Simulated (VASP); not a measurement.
**Geometry relaxation, with input and output: BN (part 1 of 3)**

The run: geometry relaxation of BN (Fmm2, 2 atoms in the cell). Method and program: Kohn-Sham DFT of a periodic cell, PBEsol, VASP PAW PBE potentials, recommended, no spin polarisation (VASP 6.6.1).

The structure derives from a Materials Project entry. It belongs to a series of runs on one base structure; here: relaxed at 40 GPa.

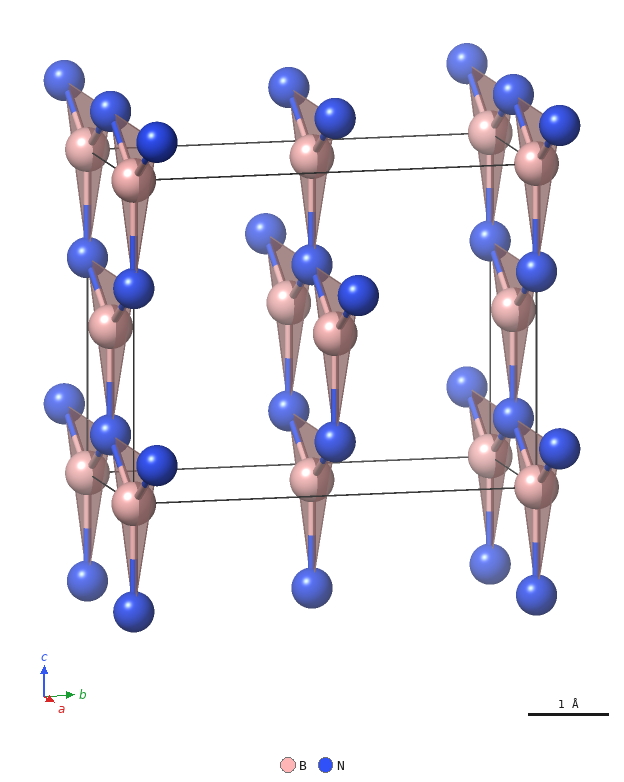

Fig. 1: The input geometry (polyhedral view of the cell 4 times as large as that of the calculation, set on its symmetry axes, seen slightly off an axis; polyhedra are completed across the faces of the cell).

### Summary

| quantity | value |
| --- | --- |
| outcome | converged |
| space group (tolerance 0.01 Å) | Fmm2 (42) |
| electrons treated | 8 |
| free energy | −17.8522 eV |
| Fermi energy | 6.992 eV |
| gap on the k-point mesh | 0.81 eV |
| pressure | 40.05 GPa |
| final volume | 12.88 Å³ |
| largest force (length of the vector) at the end | under 0.001 eV/Å |
| final cell | a = 3.257 Å, b = 2.436 Å, c = 2.777 Å, α = 77.04°, β = 46.78°, γ = 56.18° |
| hardware | 1 thread of Intel Xeon (Granite Rapids), 64 GiB of memory available, shared host |
| wall time | 2 min |
| peak memory | 0.18 GiB |

### Remarks

The cell was relaxed to the target pressure of the input; what is minimised is then the enthalpy E + pV.

### INCAR
```
SYSTEM = BN
PREC = Accurate ; ENCUT = 600
EDIFF = 1E-6 ; ISMEAR = 0
SIGMA = 0.02 ; LREAL = .False.
LASPH = .True. ; NELM = 100
ALGO = Normal ; ISIF = 3
LWAVE = .False. ; LCHARG = .False.
GGA = PS ; IBRION = 2
NSW = 70 ; EDIFFG = -0.008
PSTRESS = 400.0
```

### KPOINTS
```
regular mesh
0
Gamma
  14 14 14
  0 0 0
```

### POSCAR
```
BN
1.0
    0.0000000000      2.6248742416      2.0735059004
    1.2071832484      0.0000000000      2.0735059004
    1.2071832484      2.6248742416      0.0000000000
B N
1 1
Direct
    0.0005379144      0.0005379144      0.9994620856
    0.6661620756      0.6661620756      0.3338379244
```

Run as:
```bash
cat potpaw_PBE.64/B/POTCAR potpaw_PBE.64/N/POTCAR > POTCAR
mpirun -np 1 vasp_std > vasp.out
```

### OSZICAR
```
N       E                     dE             d eps       ncg     rms          rms(c)
DAV:   1     0.157265821329E+02    0.15727E+02   -0.56256E+03  6992   0.110E+03
DAV:   2    -0.194311750460E+02   -0.35158E+02   -0.33754E+02  9288   0.211E+02
DAV:   3    -0.198004692896E+02   -0.36929E+00   -0.36929E+00  8216   0.255E+01
DAV:   4    -0.198009959250E+02   -0.52664E-03   -0.52664E-03 10944   0.819E-01
DAV:   5    -0.198009959961E+02   -0.71113E-07   -0.71113E-07  8264   0.794E-03    0.857E+00
DAV:   6    -0.181007777392E+02    0.17002E+01   -0.56075E+00  9784   0.182E+01    0.412E+00
DAV:   7    -0.178914746570E+02    0.20930E+00   -0.31540E-01  8840   0.488E+00    0.228E+00
DAV:   8    -0.178520336106E+02    0.39441E-01   -0.10623E-01  9408   0.267E+00    0.326E-01
DAV:   9    -0.178520780215E+02   -0.44411E-04   -0.77486E-04  7312   0.364E-01    0.109E-01
DAV:  10    -0.178521041603E+02   -0.26139E-04   -0.11593E-04 10120   0.117E-01    0.217E-02
DAV:  11    -0.178521069044E+02   -0.27440E-05   -0.17509E-06  7792   0.167E-02    0.454E-03
DAV:  12    -0.178521071959E+02   -0.29149E-06   -0.10246E-07  4872   0.365E-03
   1 F= -.14571408E+02 E0= -.14571408E+02  d E =-.145714E+02
       N       E                     dE             d eps       ncg     rms          rms(c)
DAV:   1    -0.181948423308E+02   -0.34274E+00   -0.12170E+01  8264   0.350E+01    0.272E+00
DAV:   2    -0.180489468670E+02    0.14590E+00   -0.34886E-01  9576   0.524E+00    0.135E+00
DAV:   3    -0.180046842730E+02    0.44263E-01   -0.56954E-02  9544   0.198E+00    0.418E-01
DAV:   4    -0.179991667871E+02    0.55175E-02   -0.11140E-02  9488   0.910E-01    0.818E-02
DAV:   5    -0.179991322463E+02    0.34541E-04   -0.38070E-04  8240   0.186E-01    0.414E-02
DAV:   6    -0.179991250098E+02    0.72364E-05   -0.48137E-05  8504   0.586E-02    0.728E-03
DAV:   7    -0.179991249357E+02    0.74178E-07   -0.84968E-07  5944   0.102E-02
   2 F= -.14455713E+02 E0= -.14455713E+02  d E =0.115696E+00
       N       E                     dE             d eps       ncg     rms          rms(c)
DAV:   1    -0.180699600708E+02   -0.70835E-01   -0.54960E+00  8312   0.240E+01    0.181E+00
DAV:   2    -0.180055606416E+02    0.64399E-01   -0.13361E-01  9448   0.331E+00    0.914E-01
DAV:   3    -0.179837444797E+02    0.21816E-01   -0.29952E-02  9224   0.144E+00    0.253E-01
DAV:   4    -0.179818012009E+02    0.19433E-02   -0.40039E-03  9544   0.555E-01    0.582E-02
DAV:   5    -0.179817909925E+02    0.10208E-04   -0.73419E-05  8184   0.932E-02    0.238E-02
DAV:   6    -0.179817900113E+02    0.98115E-06   -0.11314E-05  8512   0.292E-02    0.498E-03
DAV:   7    -0.179817901592E+02   -0.14785E-06   -0.49166E-07  4320   0.670E-03
   3 F= -.14612671E+02 E0= -.14612671E+02  d E =-.412627E-01
       N       E                     dE             d eps       ncg     rms          rms(c)
DAV:   1    -0.179786564920E+02    0.31335E-02   -0.18935E-03  8272   0.444E-01    0.339E-02
DAV:   2    -0.179786345402E+02    0.21952E-04   -0.46708E-05  9432   0.626E-02    0.172E-02
DAV:   3    -0.179786272171E+02    0.73230E-05   -0.10688E-05  9272   0.270E-02    0.469E-03
DAV:   4    -0.179786266425E+02    0.57459E-06   -0.14082E-06  6416   0.105E-02
   4 F= -.14612726E+02 E0= -.14612726E+02  d E =-.413182E-01
       N       E                     dE             d eps       ncg     rms          rms(c)
DAV:   1    -0.179588547696E+02    0.19772E-01   -0.17954E+00  6872   0.123E+01    0.111E+00
DAV:   2    -0.179241109645E+02    0.34744E-01   -0.84807E-02  9952   0.252E+00    0.453E-01
DAV:   3    -0.179165084744E+02    0.76025E-02   -0.13416E-02  8568   0.991E-01    0.160E-01
DAV:   4    -0.179155328785E+02    0.97560E-03   -0.22723E-03 10032   0.397E-01    0.453E-02
DAV:   5    -0.179155255813E+02    0.72972E-05   -0.60992E-05  8088   0.765E-02    0.192E-02
DAV:   6    -0.179155245718E+02    0.10095E-05   -0.79738E-06  8472   0.277E-02    0.136E-03
DAV:   7    -0.179155245879E+02   -0.16020E-07   -0.11124E-07  4040   0.385E-03
   5 F= -.14631381E+02 E0= -.14631381E+02  d E =-.186545E-01
       N       E                     dE             d eps       ncg     rms          rms(c)
DAV:   1    -0.178846225130E+02    0.30902E-01   -0.95363E-01  6880   0.898E+00    0.804E-01
DAV:   2    -0.178664283811E+02    0.18194E-01   -0.44046E-02 10112   0.184E+00    0.332E-01
DAV:   3    -0.178623875497E+02    0.40408E-02   -0.70848E-03  8592   0.725E-01    0.115E-01
DAV:   4    -0.178618802498E+02    0.50730E-03   -0.11755E-03 10056   0.287E-01    0.329E-02
DAV:   5    -0.178618764643E+02    0.37854E-05   -0.31835E-05  8096   0.559E-02    0.139E-02
DAV:   6    -0.178618759507E+02    0.51355E-06   -0.41688E-06  7768   0.201E-02
   6 F= -.14636315E+02 E0= -.14636315E+02  d E =-.235888E-01
       N       E                     dE             d eps       ncg     rms          rms(c)
DAV:   1    -0.178542671018E+02    0.76094E-02   -0.18623E-02  6896   0.125E+00    0.112E-01
DAV:   2    -0.178539119996E+02    0.35510E-03   -0.85978E-04 10112   0.259E-01    0.464E-02
DAV:   3    -0.178538314519E+02    0.80548E-04   -0.14044E-04  8600   0.102E-01    0.160E-02
DAV:   4    -0.178538212572E+02    0.10195E-04   -0.22952E-05 10192   0.402E-02    0.458E-03
DAV:   5    -0.178538211793E+02    0.77945E-07   -0.63047E-07  4240   0.792E-03
   7 F= -.14636386E+02 E0= -.14636386E+02  d E =-.236599E-01
       N       E                     dE             d eps       ncg     rms          rms(c)
DAV:   1    -0.178413005576E+02    0.12521E-01   -0.44663E-01  8328   0.644E+00    0.238E-01
DAV:   2    -0.178403514338E+02    0.94912E-03   -0.46126E-03  8448   0.867E-01    0.127E-01
DAV:   3    -0.178399340618E+02    0.41737E-03   -0.11159E-03 10008   0.327E-01    0.242E-02
DAV:   4    -0.178399294887E+02    0.45731E-05   -0.62290E-05  7912   0.873E-02    0.112E-02
DAV:   5    -0.178399291564E+02    0.33226E-06   -0.17974E-06  8584   0.137E-02
   8 F= -.14632279E+02 E0= -.14632279E+02  d E =0.410696E-02
       N       E                     dE             d eps       ncg     rms          rms(c)
DAV:   1    -0.178530821258E+02   -0.13153E-01   -0.28946E-01  8256   0.516E+00    0.192E-01
DAV:   2    -0.178524602285E+02    0.62190E-03   -0.30053E-03  8536   0.697E-01    0.103E-01
DAV:   3    -0.178521921554E+02    0.26807E-03   -0.73909E-04  9944   0.267E-01    0.197E-02
DAV:   4    -0.178521896746E+02    0.24808E-05   -0.42395E-05  7912   0.717E-02    0.908E-03
DAV:   5    -0.178521893667E+02    0.30792E-06   -0.13355E-06  7456   0.117E-02
   9 F= -.14636637E+02 E0= -.14636637E+02  d E =-.250658E-03
       N       E                     dE             d eps       ncg     rms          rms(c)
DAV:   1    -0.178522276277E+02   -0.37953E-04   -0.14436E-03  8640   0.400E-01    0.250E-02
DAV:   2    -0.178522150555E+02    0.12572E-04   -0.18960E-05  9120   0.514E-02    0.135E-02
DAV:   3    -0.178522097080E+02    0.53475E-05   -0.12557E-05 10992   0.344E-02    0.962E-04
DAV:   4    -0.178522097421E+02   -0.34112E-07   -0.39176E-07  3784   0.805E-03
  10 F= -.14636650E+02 E0= -.14636650E+02  d E =-.128170E-04
       N       E                     dE             d eps       ncg     rms          rms(c)
DAV:   1    -0.178522119960E+02   -0.22880E-05   -0.12551E-04  8584   0.118E-01    0.735E-03
DAV:   2    -0.178522108867E+02    0.11093E-05   -0.16181E-06  8848   0.150E-02    0.399E-03
DAV:   3    -0.178522104011E+02    0.48563E-06   -0.10658E-06  5080   0.102E-02
  11 F= -.14636652E+02 E0= -.14636652E+02  d E =-.154257E-04
```

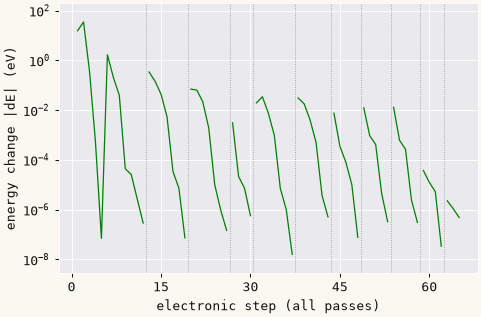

Fig. 2: Convergence of the self-consistent field: energy change |dE| against the electronic step. Each stretch between dotted lines is the SCF of one geometry step of a relaxation. The 11 ionic steps take 3 to 12 electronic steps each. The density is held fixed in the first few steps, and dE rises again when its update begins.

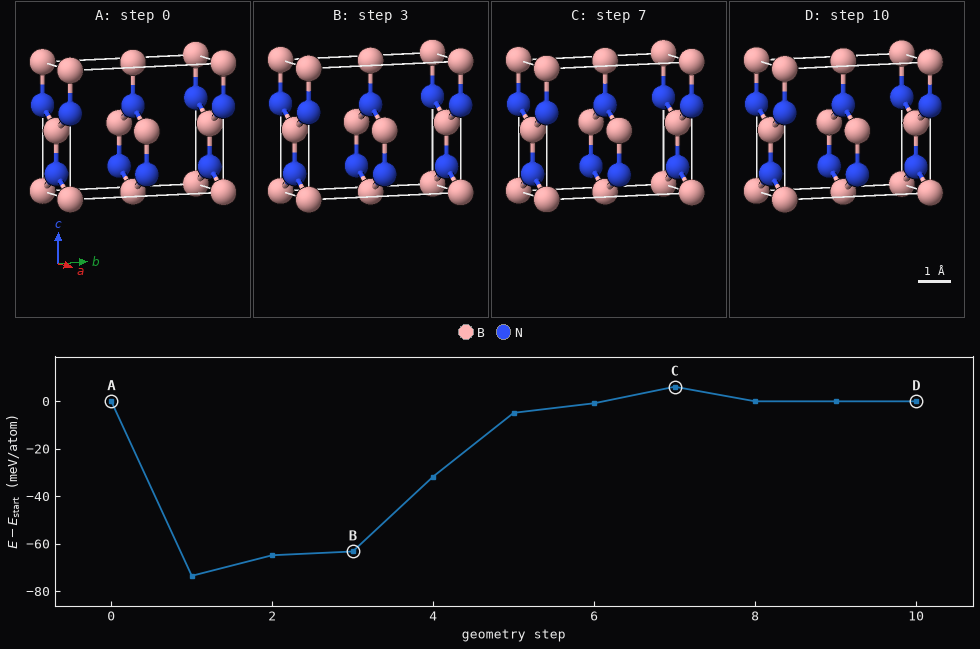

Fig. 3: Frames of the relaxation (ball-and-stick view of the cell 4 times as large as that of the calculation, set on its symmetry axes, seen slightly off an axis) above the curves, on which the letters mark them (steps are counted from 0).

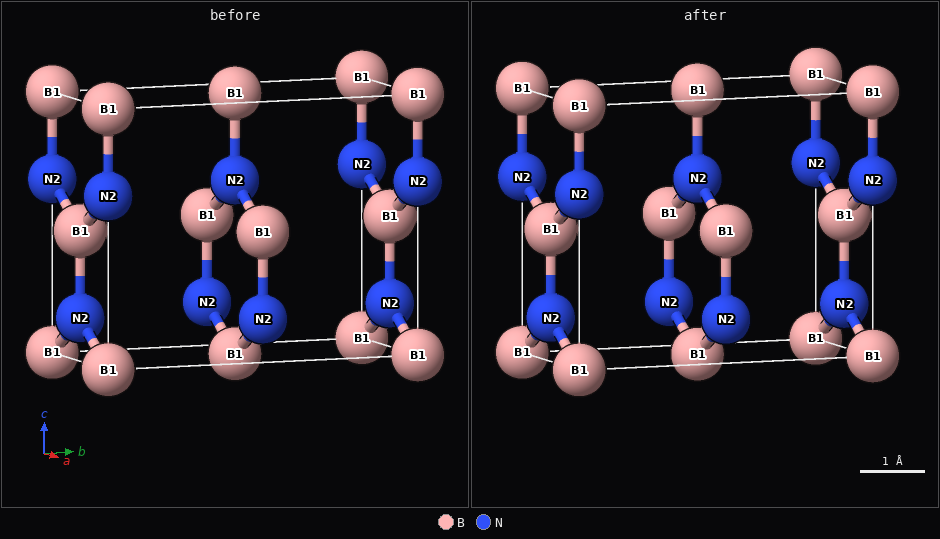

Fig. 4: Before (left) and after (right) the relaxation, at one scale (ball-and-stick view of the cell 4 times as large as that of the calculation, set on its symmetry axes, seen slightly off an axis). The atoms keep their places relative to the cell (all moves are under 0.005 Å). The drawn cell changes as follows: a 2.414 → 2.463 Å (+2.0 %), b 5.250 → 4.977 Å (−5.2 %), c 4.147 → 4.203 Å (+1.3 %); the volume changes by −2.0 %. Among the contacts that change: B1–N2 1.389 → 1.413 Å. The space group stays Fmm2 (No. 42). Over 10 geometry steps the energy falls by 0.1 meV per atom. Largest force component: 0.019 eV/Å at the start, under 0.0001 eV/Å at the end. (Atoms are counted from 1 in the order of the input.)

### Parts of OUTCAR
```
SYSTEM = BN
   PREC = Accurate
   ENCUT = 600
   EDIFF = 1E-6
   ISMEAR = 0
   LREAL = .False.
   LASPH = .True.
   NELM = 100
   ISIF = 3
   GGA = PS
   IBRION = 2
   NSW = 70
   EDIFFG = -0.008
   PSTRESS = 400.0

 ion  position               nearest neighbor table
   1  0.001  0.001  0.999-   2 1.39   2 1.39   2 1.39
   2  0.666  0.666  0.334-   1 1.39   1 1.39   1 1.39

  LATTYP: Found a face centered orthorhombic cell.
 ALAT       =     2.4143664968
 B/A-ratio  =     1.7176397230
 C/A-ratio  =     2.1743792793

  Lattice vectors:

 A1 = (   0.0000000000,   2.6248742416,   2.0735059004)
 A2 = (  -1.2071832484,   2.6248742416,   0.0000000000)
 A3 = (  -1.2071832484,   0.0000000000,   2.0735059004)

Analysis of symmetry for initial positions (statically):
=====================================================================
 Subroutine PRICEL returns:
 Original cell was already a primitive cell.

 Routine SETGRP: Setting up the symmetry group for a
 face centered orthorhombic supercell.

 Subroutine GETGRP returns: Found  4 space group operations
 (whereof  4 operations were pure point group operations)
 out of a pool of  8 trial point group operations.

The static configuration has the point symmetry C_2v.

Analysis of symmetry for dynamics (positions and initial velocities):
=====================================================================
 Subroutine PRICEL returns:
 Original cell was already a primitive cell.

 Routine SETGRP: Setting up the symmetry group for a
 face centered orthorhombic supercell.

 Subroutine GETGRP returns: Found  4 space group operations
 (whereof  4 operations were pure point group operations)
 out of a pool of  8 trial point group operations.

The dynamic configuration has the point symmetry C_2v.

 Subroutine INISYM returns: Found  4 space group operations
 (whereof  4 operations are pure point group operations),
 and found     1 'primitive' translations

----------------------------------------------------------------------------------------

                                     Primitive cell

  volume of cell :      13.1407

  direct lattice vectors                    reciprocal lattice vectors
     0.000000000  2.624874242  2.073505900    -0.414187325  0.190485316  0.241137486
     1.207183248  0.000000000  2.073505900     0.414187325 -0.190485316  0.241137486
     1.207183248  2.624874242  0.000000000     0.414187325  0.190485316 -0.241137486

  length of vectors
     3.345054783  2.399316176  2.889161847     0.515735477  0.515735477  0.515735477

  position of ions in fractional coordinates (direct lattice)
     0.000537914  0.000537914  0.999462086
     0.666162076  0.666162076  0.333837924

  ion indices of the primitive-cell ions
   primitive index   ion index
                 1           1
                 2           2

----------------------------------------------------------------------------------------

 KPOINTS: regular mesh

Automatic generation of k-mesh.
 Grid dimensions read from file:
 generate k-points for:   14   14   14

 Generating k-lattice:

  Cartesian coordinates                     Fractional coordinates (reciprocal lattice)
    -0.029584809  0.013606094  0.017224106     0.071428571 -0.000000000 -0.000000000
     0.029584809 -0.013606094  0.017224106     0.000000000  0.071428571  0.000000000
     0.029584809  0.013606094 -0.017224106     0.000000000  0.000000000  0.071428571

  Length of vectors
     0.036838248  0.036838248  0.036838248

  Shift w.r.t. Gamma in fractional coordinates (k-lattice)
     0.000000000  0.000000000  0.000000000

 Subroutine IBZKPT returns following result:
 ===========================================

 Found    428 irreducible k-points:

 Following reciprocal coordinates:
            Coordinates               Weight
  0.000000  0.000000  0.000000      1.000000
  0.071429  0.000000  0.000000      8.000000
  0.142857  0.000000  0.000000      8.000000
  0.214286  0.000000  0.000000      8.000000
  0.285714  0.000000  0.000000      8.000000
  0.357143  0.000000  0.000000      8.000000
  0.428571  0.000000  0.000000      8.000000
  0.500000  0.000000  0.000000      4.000000
  0.071429  0.071429  0.000000      2.000000
  0.142857  0.071429  0.000000      8.000000
  0.214286  0.071429  0.000000      8.000000
  0.285714  0.071429  0.000000      8.000000
  0.357143  0.071429  0.000000      8.000000
  0.428571  0.071429  0.000000      8.000000
  0.500000  0.071429  0.000000      8.000000
 -0.428571  0.071429  0.000000      8.000000
 -0.357143  0.071429 -0.000000      8.000000
 -0.285714  0.071429 -0.000000      8.000000
 -0.214286  0.071429  0.000000      8.000000
 -0.142857  0.071429 -0.000000      8.000000
 -0.071429  0.071429  0.000000      4.000000
  0.142857  0.142857  0.000000      2.000000
  0.214286  0.142857 -0.000000      8.000000
  0.285714  0.142857  0.000000      8.000000
 [... further k-points ...]
```
